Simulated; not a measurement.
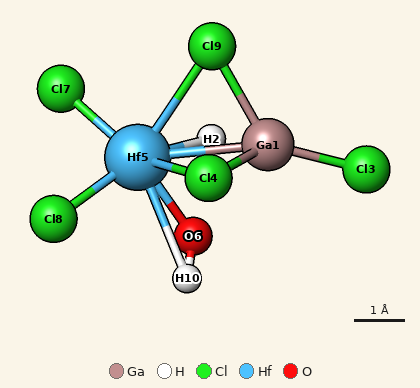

Figure 1. The input geometry (ball-and-stick view, seen at a tilt; atoms are numbered from 1 in the order of the input). Sticks mark near contacts.

# Geometry relaxation, with input and output: GaHfH2Cl5O (part 1 of 2)

The run: geometry relaxation of GaHfH2Cl5O. Method and program: RKS PBE0-D4/def2-SVP.

The input holds or restrains some coordinates. Figures and captions count atoms from 1; the log counts them from 0 in places.

## The input
```yaml
crystal:
  periodic: [false, false, false]
  atoms:
    - {symbol: Ga, position_ang: [0.182500, -1.608000, -0.252900]}
    - {symbol: H, position_ang: [-0.801200, -0.172300, -1.501500]}
    - {symbol: Cl, position_ang: [-0.782200, -3.440300, -0.304100]}
    - {symbol: Cl, position_ang: [1.198400, -0.726200, 1.568100]}
    - {symbol: Hf, position_ang: [0.177800, 1.045900, -0.165500]}
    - {symbol: O, position_ang: [-1.320800, 0.121600, 0.683300]}
    - {symbol: Cl, position_ang: [0.722800, 2.636100, -1.712800]}
    - {symbol: Cl, position_ang: [0.294900, 2.613600, 1.506500]}
    - {symbol: Cl, position_ang: [1.895700, -0.693000, -1.436700]}
    - {symbol: H, position_ang: [-1.567900, 0.222500, 1.615600]}
basis:
  gaussian: {orbitals: def2-SVP}
hamiltonian: {xc: pbe0, dispersion: d4}
relax: {f_tol: 0.04, max_steps: 150, escape_saddle: false, constraints: [{distance: [0, 5]}, {distance: [1, 4]}, {distance: [0, 1]}, {distance: [4, 5]}]}
```

Launched with:
```bash
dft run in.yaml --threads 4 --pin off --events-out ev --progress --plain --max-ram 63488MiB --backend cuda --devices 0, --max-vram 37GiB
```

## Log
```
Functional definition: PBE0
  name "PBE0"
  cite "Adamo & Barone, J. Chem. Phys. 110, 6158 (1999) doi:10.1063/1.478522"
  cite "Perdew, Burke & Ernzerhof, Phys. Rev. Lett. 77, 3865 (1996) doi:10.1103/PhysRevLett.77.3865"
  parent pbe
  parameter a = 0.25
  parameter kappa = 0.804
  parameter beta = 0.06672455060314922
  exchange = (1 - a)*pbe_x(kappa = kappa, mu = beta*pi^2/3) + a*exact_x
  correlation = pbe_c(beta = beta)
1772 factors; integrals over basis functions are off by at most 2.9e-4 eV
mean field evaluation 1: about -118322.6092 eV, gradient 5.8e1 eV
mean field evaluation 2: about -118282.2653 eV, gradient 1.5e2 eV
mean field evaluation 4: about -118328.6587 eV, gradient 1.0e1 eV
mean field evaluation 8: about -118328.8757 eV, gradient 5.7e-1 eV
mean field evaluation 16: about -118328.8765 eV, gradient 1.4e-4 eV
mean field -118328.87654951 eV, -4348.5060070014 hartree, gradient 2.8e-5 eV, S^2 0.000000; 0 other end points of the search recorded, 0 dependent functions left out
the calculation of the forces begins
reference -118328.87660865 eV, -4348.5060091744 hartree; 69, 69 occupied and 109, 109 virtual orbitals, 1772 factors
relax step   1: F+E_penalty+E_count = -118329.31783989 eV  Δ(F+E_penalty+E_count) = +0.000e0 eV  max|allowed force component| = 1.436e0 eV/Å  Δτ_max = 0.0000 Å  (30 SCF iters, accepted)
  distance Ga 0 - O 5 held at 2.475459 Å   reaction = -4.1711e-1 eV/Å
  distance H 1 - Hf 4 held at 2.056052 Å   reaction = -1.6114e-2 eV/Å
  distance Ga 0 - H 1 held at 2.141939 Å   reaction = +1.4783e0 eV/Å
  distance Hf 4 - O 5 held at 1.954634 Å   reaction = -1.2229e0 eV/Å
these checks for a lower state are left out or cut short: starts, cluster_reference, orbital_swaps, neighbouring_geometries, increment
1772 factors; integrals over basis functions are off by at most 3.0e-4 eV
mean field -118329.22221879 eV, -4348.5187101130 hartree, gradient 2.0e-5 eV, S^2 0.000000; 0 other end points of the search recorded, 0 dependent functions left out
[... from here on the field's lines of each further geometry are left out, up to the last ...]
relax step   2: F+E_penalty+E_count = -118329.64676159 eV  Δ(F+E_penalty+E_count) = -3.289e-1 eV  max|allowed force component| = 3.435e-1 eV/Å  Δτ_max = 0.1948 Å  (37 SCF iters, accepted)
relax step   3: F+E_penalty+E_count = -118329.70864472 eV  Δ(F+E_penalty+E_count) = -6.188e-2 eV  max|allowed force component| = 4.833e-1 eV/Å  Δτ_max = 0.1714 Å  (32 SCF iters, accepted)
relax step   4: F+E_penalty+E_count = -118329.85406095 eV  Δ(F+E_penalty+E_count) = -1.454e-1 eV  max|allowed force component| = 6.687e-1 eV/Å  Δτ_max = 0.2000 Å  (38 SCF iters, accepted)
relax step   5: F+E_penalty+E_count = -118329.95788458 eV  Δ(F+E_penalty+E_count) = -1.038e-1 eV  max|allowed force component| = 8.964e-1 eV/Å  Δτ_max = 0.1972 Å  (38 SCF iters, accepted)
relax step   6: F+E_penalty+E_count = -118330.09053380 eV  Δ(F+E_penalty+E_count) = -1.326e-1 eV  max|allowed force component| = 1.081e0 eV/Å  Δτ_max = 0.1945 Å  (38 SCF iters, accepted)
relax step   7: F+E_penalty+E_count = -118330.24170827 eV  Δ(F+E_penalty+E_count) = -1.512e-1 eV  max|allowed force component| = 1.193e0 eV/Å  Δτ_max = 0.1999 Å  (38 SCF iters, accepted)
relax step   8: F+E_penalty+E_count = -118330.38348983 eV  Δ(F+E_penalty+E_count) = -1.418e-1 eV  max|allowed force component| = 1.204e0 eV/Å  Δτ_max = 0.1906 Å  (36 SCF iters, accepted)
relax step   9: F+E_penalty+E_count = -118330.52050935 eV  Δ(F+E_penalty+E_count) = -1.370e-1 eV  max|allowed force component| = 1.184e0 eV/Å  Δτ_max = 0.1926 Å  (38 SCF iters, accepted)
relax step  10: F+E_penalty+E_count = -118330.61903899 eV  Δ(F+E_penalty+E_count) = -9.853e-2 eV  max|allowed force component| = 9.277e-1 eV/Å  Δτ_max = 0.2000 Å  (33 SCF iters, accepted)
relax step  11: F+E_penalty+E_count = -118330.67361610 eV  Δ(F+E_penalty+E_count) = -5.458e-2 eV  max|allowed force component| = 6.964e-1 eV/Å  Δτ_max = 0.1931 Å  (39 SCF iters, accepted)
relax step  12: F+E_penalty+E_count = -118330.72144035 eV  Δ(F+E_penalty+E_count) = -4.782e-2 eV  max|allowed force component| = 5.672e-1 eV/Å  Δτ_max = 0.1947 Å  (32 SCF iters, accepted)
relax step  13: F+E_penalty+E_count = -118330.75514459 eV  Δ(F+E_penalty+E_count) = -3.370e-2 eV  max|allowed force component| = 6.224e-1 eV/Å  Δτ_max = 0.1961 Å  (32 SCF iters, accepted)
relax step  14: F+E_penalty+E_count = -118330.79696687 eV  Δ(F+E_penalty+E_count) = -4.182e-2 eV  max|allowed force component| = 7.998e-1 eV/Å  Δτ_max = 0.1966 Å  (32 SCF iters, accepted)
relax step  15: F+E_penalty+E_count = -118330.82913411 eV  Δ(F+E_penalty+E_count) = -3.217e-2 eV  max|allowed force component| = 8.615e-1 eV/Å  Δτ_max = 0.1930 Å  (32 SCF iters, accepted)
relax step  16: F+E_penalty+E_count = -118330.86005667 eV  Δ(F+E_penalty+E_count) = -3.092e-2 eV  max|allowed force component| = 8.041e-1 eV/Å  Δτ_max = 0.1950 Å  (32 SCF iters, accepted)
relax step  17: F+E_penalty+E_count = -118330.88766416 eV  Δ(F+E_penalty+E_count) = -2.761e-2 eV  max|allowed force component| = 7.339e-1 eV/Å  Δτ_max = 0.1956 Å  (32 SCF iters, accepted)
relax step  18: F+E_penalty+E_count = -118330.90992210 eV  Δ(F+E_penalty+E_count) = -2.226e-2 eV  max|allowed force component| = 6.161e-1 eV/Å  Δτ_max = 0.1926 Å  (32 SCF iters, accepted)
relax step  19: F+E_penalty+E_count = -118330.94268448 eV  Δ(F+E_penalty+E_count) = -3.276e-2 eV  max|allowed force component| = 1.798e-1 eV/Å  Δτ_max = 0.1708 Å  (37 SCF iters, accepted)
relax step  20: F+E_penalty+E_count = -118330.94215092 eV  Δ(F+E_penalty+E_count) = +5.336e-4 eV  max|allowed force component| = 1.852e-1 eV/Å  Δτ_max = 0.1391 Å  (31 SCF iters, rejected (line search))
relax step  21: F+E_penalty+E_count = -118330.95004817 eV  Δ(F+E_penalty+E_count) = -7.364e-3 eV  max|allowed force component| = 9.849e-2 eV/Å  Δτ_max = 0.0695 Å  (32 SCF iters, accepted)
relax step  22: F+E_penalty+E_count = -118330.94722466 eV  Δ(F+E_penalty+E_count) = +2.824e-3 eV  max|allowed force component| = 2.263e-1 eV/Å  Δτ_max = 0.0762 Å  (31 SCF iters, rejected (line search))
the calculation of the forces begins
reference -118330.54820929 eV, -4348.5674393649 hartree; 69, 69 occupied and 109, 109 virtual orbitals, 1773 factors
relax step  23: F+E_penalty+E_count = -118330.95329353 eV  Δ(F+E_penalty+E_count) = -3.245e-3 eV  max|allowed force component| = 1.741e-2 eV/Å  Δτ_max = 0.0381 Å  (33 SCF iters, accepted)
  distance Ga 0 - O 5 held at 2.475459 Å   reaction = -2.4159e-1 eV/Å
  distance H 1 - Hf 4 held at 2.056052 Å   reaction = +9.5496e-1 eV/Å
  distance Ga 0 - H 1 held at 2.141939 Å   reaction = +8.3040e-1 eV/Å
  distance Hf 4 - O 5 held at 1.954634 Å   reaction = +1.0552e0 eV/Å
1773 factors; integrals over basis functions are off by at most 3.9e-4 eV
mean field evaluation 192: about -118330.5474 eV, gradient 6.2e-1 eV
```

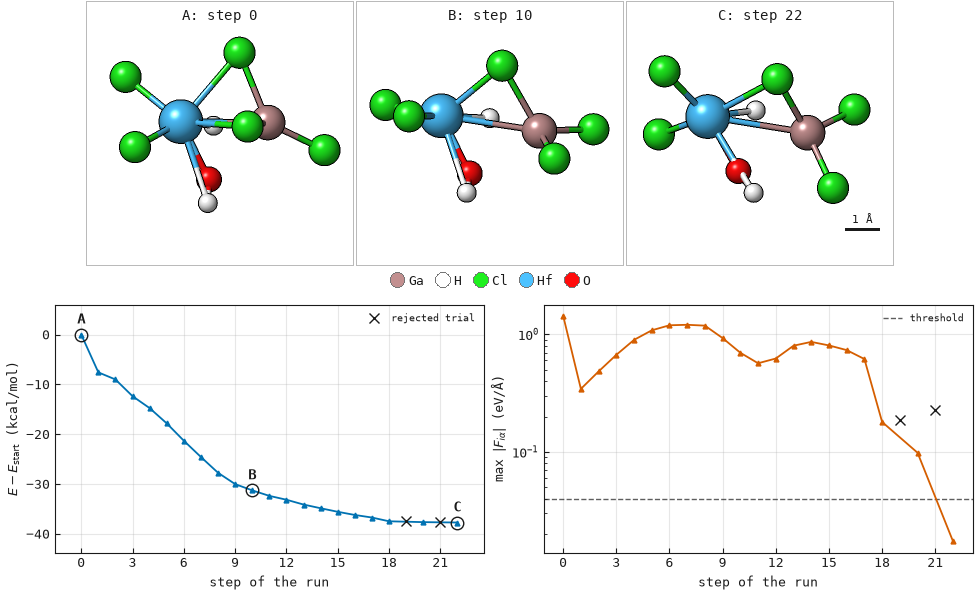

Figure 2. Frames of the restrained relaxation (ball-and-stick view, seen at a tilt) above the curves, on which the letters mark them (the first geometry is step 0 here and step 1 in the log).

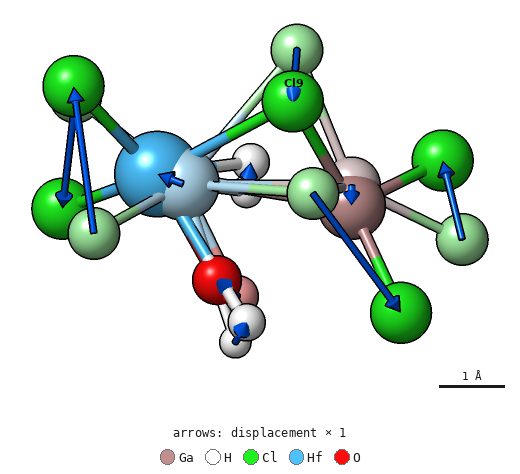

Figure 3. Start (faint) and end (solid) with the displacements as blue arrows, at true length (ball-and-stick view, seen at a tilt). The two geometries are laid on each other by the best rigid fit. The atom that moves furthest after the best rigid fit is Cl4 (2.46 Å). By element the largest moves are Cl 2.46 Å, O 0.73 Å, H 0.60 Å, Hf 0.44 Å, Ga 0.34 Å. Distances before and after: Cl4–Hf5 2.681 → 4.470 Å, Ga1–Hf5 2.655 → 3.060 Å, Hf5–H10 2.626 → 2.883 Å, Ga1–Cl4 2.264 → 2.166 Å. Bonds break: Cl4–Hf5 (2.68 → 4.47 Å). Among the angles that change: Cl4–Ga1–Hf5 65.5° → 116.5°, Hf5–O6–H10 124.3° → 160.1°, Cl4–Ga1–Cl9 85.6° → 112.1°. Over 22 geometry steps the energy falls by 37.7 kcal/mol. Largest force component left free by the constraints: 1.4 eV/Å at the start, 0.017 eV/Å at the end. The line search rejected the trial steps at points 19, 21 (counted from 0) and went back. (Atoms are counted from 1 in the order of the input.)

```
mean field -118330.54815387 eV, -4348.5674373286 hartree, gradient 1.4e-5 eV, S^2 0.000000; 1 other end points of the search recorded, 0 dependent functions left out
the calculation of the forces begins
reference -118330.54820929 eV, -4348.5674393649 hartree; 69, 69 occupied and 109, 109 virtual orbitals, 1773 factors
Total energy: -118330.95334894 eV, -4348.5823279728 hartree
Atom 0 at     0.044434    -1.591315     0.097142 Å, force    -0.023030     0.304567    -0.731529 eV/Å
Atom 1 at    -0.211850    -0.251757    -1.554465 Å, force     0.287409     0.257883     1.161689 eV/Å
Atom 2 at     0.085104    -3.211078    -1.299806 Å, force     0.005175    -0.013774    -0.005782 eV/Å
Atom 3 at    -0.715374    -2.203716     2.031330 Å, force    -0.001332     0.008703     0.001786 eV/Å
Atom 4 at     0.184694     1.420219    -0.425485 Å, force    -0.770166    -1.247122     0.224772 eV/Å
Atom 5 at    -0.868556     0.539399     0.965707 Å, force     0.487414     0.678393    -0.655264 eV/Å
Atom 6 at    -1.316555     2.555563    -1.807734 Å, force    -0.006502     0.003829     0.000035 eV/Å
Atom 7 at     1.912983     2.992961    -0.100579 Å, force     0.011682     0.003356    -0.000045 eV/Å
Atom 8 at     1.991425    -0.408267     0.272044 Å, force     0.012890     0.001136     0.007182 eV/Å
Atom 9 at    -1.106303     0.157892     1.821845 Å, force    -0.003540     0.003029    -0.002843 eV/Å
Dipole moment:    -0.098126     0.259204     0.287710 e Å
```

## Trajectory as extended XYZ (Å, eV, eV/Å), 23 frames, from step=1 to step=23
```
10
Properties=species:S:1:pos:R:3:forces:R:3 step=1 energy=-118329.31784
Ga    0.1825   -1.6080   -0.2529   -0.9180   0.3671  -1.0621
H    -0.8012   -0.1723   -1.5015    0.6871  -0.9299   0.8717
Cl   -0.7822   -3.4403   -0.3041   -0.1508  -0.7310   0.0248
Cl    1.1984   -0.7262    1.5681    0.3543  -0.2594   0.3443
Hf    0.1778    1.0459   -0.1655    1.3211   0.0538  -0.2127
O    -1.3208    0.1216    0.6833   -1.4716  -0.3029   0.4015
Cl    0.7228    2.6361   -1.7128   -0.0288   0.9166  -1.4364
Cl    0.2949    2.6136    1.5065   -0.0485   0.8664   1.2576
Cl    1.8957   -0.6930   -1.4367    0.2134   0.0319  -0.0712
H    -1.5679    0.2225    1.6156    0.0418  -0.0126  -0.1176
10
Properties=species:S:1:pos:R:3:forces:R:3 step=2 energy=-118329.64676
Ga    0.1275   -1.6652   -0.2459   -0.6298   1.1536  -0.9493
H    -0.7483   -0.1170   -1.4391    0.6811  -0.8713   0.5817
Cl   -0.7793   -3.5593   -0.2906    0.0394  -0.0975   0.0146
Cl    1.2247   -0.8128    1.5719   -0.0955  -0.0705   0.1913
Hf    0.2379    1.1216   -0.1274    1.3532   0.5141  -0.6351
O    -1.2999    0.1669    0.6104   -1.3143  -0.4123   0.9778
Cl    0.6468    2.6929   -1.8830   -0.3435  -0.3421   0.2246
Cl    0.2843    2.6878    1.6672   -0.0152  -0.1418  -0.1042
Cl    1.8718   -0.7273   -1.4095    0.2518   0.0888  -0.1205
H    -1.5654    0.2124    1.5460    0.0729   0.1790  -0.1810
10
Properties=species:S:1:pos:R:3:forces:R:3 step=3 energy=-118329.70865
Ga    0.1089   -1.6496   -0.2627   -0.4956   0.8331  -0.9147
H    -0.6175   -0.0833   -1.5304    0.1598  -1.0652   1.1381
Cl   -0.7635   -3.5704   -0.3013    0.0741   0.0745  -0.0231
Cl    1.1910   -0.8608    1.6063   -0.0217  -0.1187  -0.0650
Hf    0.2708    1.0982   -0.1014    1.1907   0.7998  -0.5997
O    -1.2848    0.1823    0.6482   -1.3465  -0.0451   0.6301
Cl    0.4932    2.6302   -1.9262   -0.2450  -0.3311   0.3954
Cl    0.3062    2.6416    1.7208    0.0496  -0.0959  -0.1917
Cl    1.8912   -0.7272   -1.4175    0.3676   0.0620   0.1140
H    -1.5956    0.3389    1.5641    0.2671  -0.1134  -0.4833
10
Properties=species:S:1:pos:R:3:forces:R:3 step=4 energy=-118329.85406
Ga    0.0818   -1.6507   -0.2696   -0.5272   0.9431  -0.7145
H    -0.6583   -0.0693   -1.5103    0.5249  -1.3924   0.9009
Cl   -0.7329   -3.5928   -0.3499    0.0372   0.0174  -0.0914
Cl    1.1038   -0.9669    1.6659   -0.1293  -0.1555  -0.1064
Hf    0.3328    1.0804   -0.1236    0.8166   0.8484  -0.5136
O    -1.2748    0.2312    0.5940   -1.2560  -0.0049   1.0694
Cl    0.2944    2.6106   -1.9345   -0.0939  -0.2340   0.2489
Cl    0.4225    2.6265    1.6812    0.1244  -0.0525  -0.0590
Cl    1.9757   -0.6648   -1.2800    0.2556   0.1326  -0.0656
H    -1.5449    0.3956    1.5268    0.2477  -0.1022  -0.6687
10
Properties=species:S:1:pos:R:3:forces:R:3 step=5 energy=-118329.95788
Ga    0.0571   -1.6513   -0.2346   -0.5545   0.9247  -0.7539
H    -0.6570   -0.0867   -1.5114    0.6442  -1.6125   0.8450
Cl   -0.6917   -3.6151   -0.4237    0.0344   0.0325  -0.1053
Cl    1.0029   -1.0638    1.7408   -0.1730  -0.1742  -0.2093
Hf    0.3570    1.0760   -0.1522    0.6238   1.0323  -0.5599
O    -1.2822    0.2766    0.5510   -1.1006   0.0403   1.4866
Cl    0.0990    2.5850   -1.9433   -0.0122  -0.1508   0.1734
Cl    0.5920    2.6047    1.6467    0.1317  -0.0385   0.0163
Cl    2.0390   -0.5806   -1.1693    0.2250   0.0771  -0.0425
H    -1.5159    0.4550    1.4960    0.1813  -0.1309  -0.8504
10
Properties=species:S:1:pos:R:3:forces:R:3 step=6 energy=-118330.09053
Ga    0.0231   -1.6564   -0.1716   -0.6285   0.7703  -1.1650
H    -0.6350   -0.1359   -1.5292    0.6640  -1.7080   0.9433
Cl   -0.6475   -3.6359   -0.5091    0.0320   0.1184  -0.0923
Cl    0.9002   -1.1688    1.7866   -0.0560  -0.1533   0.1656
Hf    0.3449    1.0915   -0.2024    0.6616   1.2249  -0.5650
O    -1.2925    0.3185    0.5337   -0.9465   0.1291   1.7072
Cl   -0.0928    2.5788   -1.9657    0.0353  -0.1163   0.1555
Cl    0.7801    2.5666    1.6150    0.0662  -0.1342  -0.0928
Cl    2.1166   -0.4890   -1.0402    0.0433   0.1061  -0.0432
H    -1.4971    0.5305    1.4828    0.1286  -0.2369  -1.0134
```

Timing: the PBE0-D4/def2-SVP run behind this (10 atoms in its input) took 81 s on one NVIDIA H100 GPU, with 4 threads of AMD EPYC 7R13. The host and GPU were shared, and the program was a development build.
